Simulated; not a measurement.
**Single-point calculation of Ti**

System: Ti (Im-3m, 2 atoms in the cell).
Method: DFT PBEsol, scalar-relativistic, plane waves, PAW, no spin polarisation.

The structure derives from an entry of the Crystallography Open Database. It belongs to a series of runs on one base structure; here: bulk in the cell of the (1 1 0) plane.

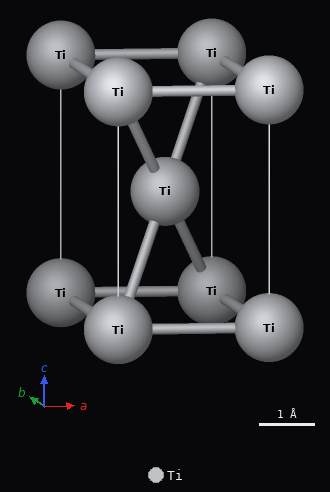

*The structure as given in the input (ball-and-stick view of the reduced cell, seen slightly off an axis). An atom can appear more than once, as a periodic image.*

Near neighbours in the periodic cell (some may lie outside the picture): Ti has 8 Ti at 2.78 Å.

## Input file
```yaml
crystal:
  lattice:
    - [2.7801425724, 0.0, 0.0]
    - [-1.8534283816, 2.6211435542, 0.0]
    - [0.0, 0.0, 4.5399538098]
  atoms:
    - { symbol: Ti, position: [0.0, 0.0, 0.0] }
    - { symbol: Ti, position: [0.0, 0.5, 0.5] }
basis:
  ecutwfc: 420
kpoints:
  mp_grid: { grid: [14, 14, 8] }
hamiltonian:
  xc: pbesol
scf:
  occupations: { method: gaussian, width: 0.1 }
output:
  forces: true
  stress: true
  eigenvalues: true
```

Hardware: 4 threads of AMD EPYC (Zen 3), 32 GiB of memory available, shared host.

Launch command:
```bash
dft run input.yaml --threads 4 --pin off --max-ram 11264MiB --backend cpu --events-out ev --progress --plain --runs-dir out
```

## Output
```
Engine: dft, x86_64-unknown-linux-gnu
Pseudopotentials: kind: paw
Pseudopotential: Ti, paw, valence charge 12, recommended cutoff 420 eV (normal), Ti.paw
Functional definition: PBEsol
  exchange = pbesol_x
  correlation = pbesol_c
Crystal: 2 atoms, lattice volume = 33.083 Å³
Basis set: ecut = 420 eV, 649 PW (Γ), exchange–correlation on 40×48×64 points (8 copies of the dense FFT grid, shifted against one another)
Bands: 16, of which v1, the nominal top of the filled ones, is band 12 counted from 1 (11 counted from 0)
Symmetry: 16 space group operations
Space group: Im-3m (ITA 229), of the structure as read, at distance tolerance 3.2e-5 Å
k-points: 285 of 1568
Non-local potential: Ti, projectors of the file, l = 0: 3, l = 1: 2, l = 2: 3, l = 3: 1
PAW form: soft (Blöchl's): semilocal exchange-correlation on the pseudo side does not see the compensation charge
PAW frozen core: Ti, regenerated for the run's functional, and the local potential with it (the file was generated under x = pbe(κ = 0.804, μ = 0.2195149727645171), c = pbe(β = 0.06672455060314922))
PAW one-centre angular grid: Ti, 590 points (default); XC on 64 Gauss nodes
Initial density: superposition of atomic densities (neutral atoms: chi_scale 0, normalization atom), corrected by the library's trained network
Initial wavefunctions: pseudopotential atomic-orbital guess
Functional: x = pbesol(κ = 0.804, μ = 0.12345679012345678), c = pbesol(β = 0.046)
SCF iter   1: F=—  HF=-4947.597562 eV  |F-HF|=—  |Δ(HF+E_count)|=         —  Δρ=5.39e-3  dr2=5.77e-3  ethr=1.77e-3  ⟨swp⟩=3.6  Hψ=18897  notcnv=0
preconditioner: auto → none  [metal: Δε(μ)=0.001 eV  Ē_g=3.034 eV  σ=0.100 eV  W_gap=0.01  n_scr=6 (ndim 8)  ℏωp=18.3 eV  f_vac=0.000  D(μ)=4.46/eV (n_scr^D=70)  sad-step TF]
SCF iter   2: F=—  HF=-4947.595527 eV  |F-HF|=—  |Δ(HF+E_count)|=   2.03e-3  Δρ=2.39e-3  dr2=1.05e-3  ethr=2.40e-5  ⟨swp⟩=2.1  Hψ=8573  notcnv=0
SCF iter   3: F=—  HF=-4947.595311 eV  |F-HF|=—  |Δ(HF+E_count)|=   2.17e-4  Δρ=2.98e-4  dr2=1.42e-5  ethr=4.39e-6  ⟨swp⟩=3.0  Hψ=8166  notcnv=0
SCF iter   4: F=—  HF=-4947.595271 eV  |F-HF|=—  |Δ(HF+E_count)|=   3.97e-5  Δρ=1.13e-5  dr2=3.26e-8  ethr=5.91e-8  ⟨swp⟩=1.0  Hψ=4562  notcnv=0
iter 5 did not close the SCF: its close was put off for the readings that it lacked (scf_convergence_deferred on its scf_iter line)
SCF iter   5: F=-4947.595271 eV  HF=-4947.595271 eV  |F-HF|=4.17e-9  |Δ(HF+E_count)|=   4.98e-9  Δρ=5.24e-6  dr2=5.69e-9  ethr=1.36e-10  ⟨swp⟩=2.2  Hψ=7916  notcnv=0
SCF iter   6: F=-4947.595271 eV  HF=-4947.595271 eV  |F-HF|=8.19e-12  |Δ(HF+E_count)|=   2.30e-9  Δρ=3.67e-7  dr2=2.62e-11  ethr=2.37e-11  ⟨swp⟩=1.4  Hψ=14141  notcnv=0
SCF 1 converged in 6 iterations: F = -4947.595271 eV  dr2 = 2.62e-11
  greatest PAW one-centre occupation: 0.999 electrons in one spin orbital (limit 2), on the Ti atom at site 1 (counted from 0), in its partial waves of l = 0
SCF converged after 6 iterations
Free energy (F): -4947.595271 eV
Harris-Foulkes:  -4947.595271 eV  (|F-HF|=8.19e-12)
Internal energy: -4947.573081 eV  (E = F + TS)
E sigma→0 (E₀):  -4947.584176 eV
Entropy (-TS):   -0.022190 eV (-11.095 meV/atom)
Fermi energy:    13.761252 eV
--- Per-component energies (eV) ---
  E_band       = -293.969014
  E_kinetic    = 547.318696
  E_local      = -1574.038808  (includes V_loc(G=0)·N_el)
  E_nonlocal   = 19.625528
  E_hartree    = 649.528333
  E_xc         = -193.961735
  E_vxc        = -243.767567  (∫ρ·V_xc dr)
  E_paw        = -2045.675178  (= ΣΔE_a)
  E_vpaw       = -342.163615  (= ΣTr[D̂ρ^β])
  E_aug_tail   = 0.000239  (compensation charges beyond the density's cutoff)
  E_ewald      = -2350.648925
  E_core_change = 0.278769  (= ΣΔE_core)
  E_smearing   = -0.022190  (= −TS)
  E_closure    = 0.000000  (closes the sum)
  Σ components = -4947.595271   (vs F -4947.595271, Δ=0.00e0)
--- Forces (eV/Å), atoms counted from 1 ---
  atom   1  Ti     0.00000000    -0.00000000     0.00000000
  atom   2  Ti    -0.00000000    -0.00000000     0.00000000
  max |Σ_I F_I| component: 7.10e-30 eV/Å
--- Stress (GPa, compression-positive) ---
       -0.055210      -0.040056       0.000000
       -0.040056      -0.026886       0.000000
        0.000000       0.000000      -0.099848
  P = ⅓ Tr σ = -0.0606 GPa (-0.606 kbar)
--- Band table (eV; the first three rows and the last of 285) ---
  k-point 0: bands = ["-42.3868", "-42.2220", "-19.0944", "-18.5423", "-18.2982", "-18.2922", "-18.2919", "-18.2919", "7.7418", "11.1918", "13.3144", "14.8018", "14.8020", "14.8021", "15.0647", "16.6873"]
  k-point 1: bands = ["-42.3806", "-42.2284", "-19.0652", "-18.5329", "-18.3239", "-18.3019", "-18.2979", "-18.2921", "7.8819", "11.1490", "13.3634", "14.7355", "14.7839", "14.7999", "14.9067", "16.6113"]
  k-point 2: bands = ["-42.3630", "-42.2464", "-18.9815", "-18.5063", "-18.4144", "-18.3295", "-18.2972", "-18.2927", "8.2887", "10.9401", "13.5055", "14.3297", "14.5519", "14.6993", "15.2133", "16.4461"]
  k-point 284: bands = ["-42.1654", "-42.1654", "-18.9678", "-18.9678", "-18.6926", "-18.6926", "-18.5739", "-18.5739", "12.1164", "12.1164", "12.6801", "12.6801", "15.0534", "15.0534", "15.7528", "15.7528"]
```

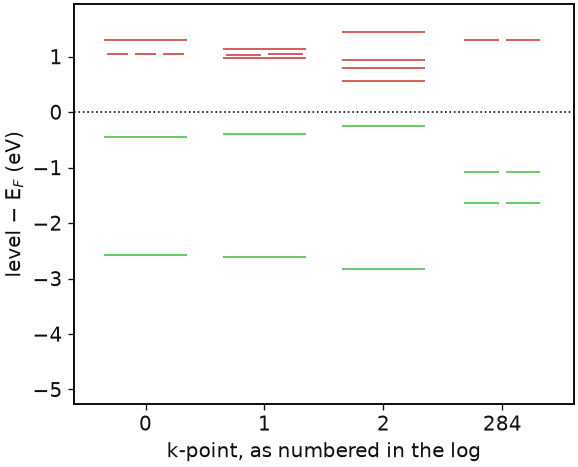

*Kohn–Sham levels near the Fermi level (dotted) at the few k-points that the log prints; levels within 0.02 eV of each other stand side by side.*

The system is metallic on the full mesh.

## Results in brief

```json
{"quantity": "outcome", "value": "converged"}
{"quantity": "space group (tolerance 0.01 Å)", "value": "Im-3m (229)"}
{"quantity": "electrons treated", "value": "24"}
{"quantity": "free energy", "value": "−4947.5953 eV"}
{"quantity": "Fermi energy", "value": "13.761 eV"}
{"quantity": "gap on the k-point mesh", "value": "none (metallic)"}
{"quantity": "pressure", "value": "−0.06 GPa"}
{"quantity": "largest force (length of the vector)", "value": "under 0.001 eV/Å"}
{"quantity": "wall time", "value": "1.6 s (CPU time 5.3 s)"}
{"quantity": "peak memory", "value": "0.47 GiB"}
```
